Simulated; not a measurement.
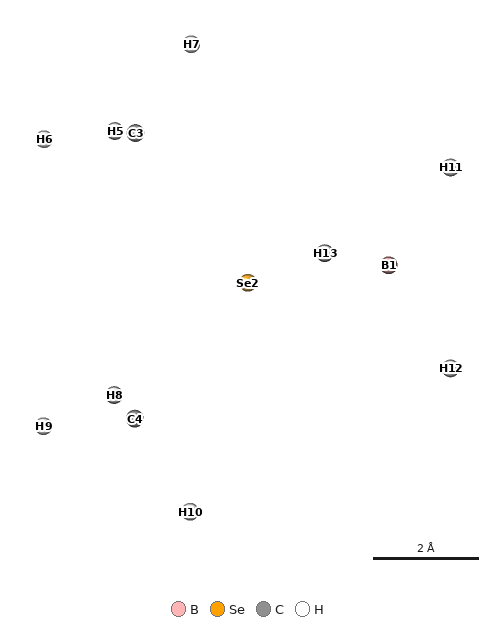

**Figure 1.** The structure (stick view, seen at a tilt; atoms are numbered from 1 in the order of the input).

**Run report: C2H9BSe, single-point calculation**

- system: C2H9BSe (B(SeMe2)H3)
- method: RKS revPBE/def2-SVPD

Some settings of this run were made unusual or wrong on purpose. The geometry comes from this level: PBE0-D4/def2-SVP.

**Input**
```yaml
crystal:
  periodic: [false, false, false]
  atoms:
    - {symbol: B, position_ang: [1.054840, 1.525762, -2.921697]}
    - {symbol: Se, position_ang: [0.848777, 1.250635, 0.976173]}
    - {symbol: C, position_ang: [1.793094, -2.241236, 1.491097]}
    - {symbol: C, position_ang: [-2.750140, 0.859441, 1.471263]}
    - {symbol: H, position_ang: [0.742259, -3.423110, 0.147932]}
    - {symbol: H, position_ang: [1.417274, -2.801926, 3.452748]}
    - {symbol: H, position_ang: [3.824170, -2.377071, 1.091550]}
    - {symbol: H, position_ang: [-3.459092, -0.558140, 0.132221]}
    - {symbol: H, position_ang: [-3.147258, 0.316822, 3.433800]}
    - {symbol: H, position_ang: [-3.614966, 2.698578, 1.055323]}
    - {symbol: H, position_ang: [3.327713, 1.414731, -3.310197]}
    - {symbol: H, position_ang: [0.136666, 3.604922, -3.325369]}
    - {symbol: H, position_ang: [-0.173318, -0.269428, -3.694861]}
basis:
  gaussian: {orbitals: def2-SVPD}
hamiltonian: {xc: {name: revPBE}}
scf: {omitted_lower_state_checks: [starts]}
```

Launch command:
```bash
dft run in.yaml --threads 4 --pin off --events-out ev --progress --plain --max-ram 3916MiB
```

**What the program printed**
```
Functional definition: revPBE
  name "revPBE"
  cite "Zhang & Yang, Phys. Rev. Lett. 80, 890 (1998) doi:10.1103/PhysRevLett.80.890"
  cite "Perdew, Burke & Ernzerhof, Phys. Rev. Lett. 77, 3865 (1996) doi:10.1103/PhysRevLett.77.3865"
  parameter kappa = 1.245
  parameter beta = 0.06672455060314922
  exchange = pbe_x(kappa = kappa, mu = beta*pi^2/3)
  correlation = pbe_c(beta = beta)
these checks for a lower state are left out or cut short: starts
1524 factors; their error is unknown
mean field evaluation 1: about -68190.5513 eV, gradient 2.0e1 eV
mean field evaluation 2: about -68152.8438 eV, gradient 8.2e1 eV
mean field evaluation 4: about -68149.3423 eV, gradient 7.5e1 eV
mean field evaluation 8: about -68191.9618 eV, gradient 1.4e-1 eV
mean field evaluation 16: about -68191.9620 eV, gradient 7.2e-3 eV
mean field -68191.96195708 eV, -2506.0083797507 hartree, gradient 5.5e-6 eV, S^2 0.000000; 0 other end points of the search recorded, 0 dependent functions left out
reference -68191.96206775 eV, -2506.0083838179 hartree; 30, 30 occupied and 143, 143 virtual orbitals, 1524 factors
Total energy: -68191.96206775 eV, -2506.0083838179 hartree
Checks for a lower state left out: starts
```

**Outcome**

```tsv
quantity	value
outcome	converged
total energy	−68191.9621 eV
SCF solution under orbital rotations	stable
hardware	4 threads of Arm Neoverse V2, 23 GiB of memory available, shared host
wall time	2.4 s (CPU time 8.7 s)
peak memory	0.42 GiB
```

**Diagnosis**

A setting was made wrong on purpose: the coordinates are scaled as if typed in the wrong unit. The run converged all the same; its numbers are those of the faulty input and shouldn't be used.
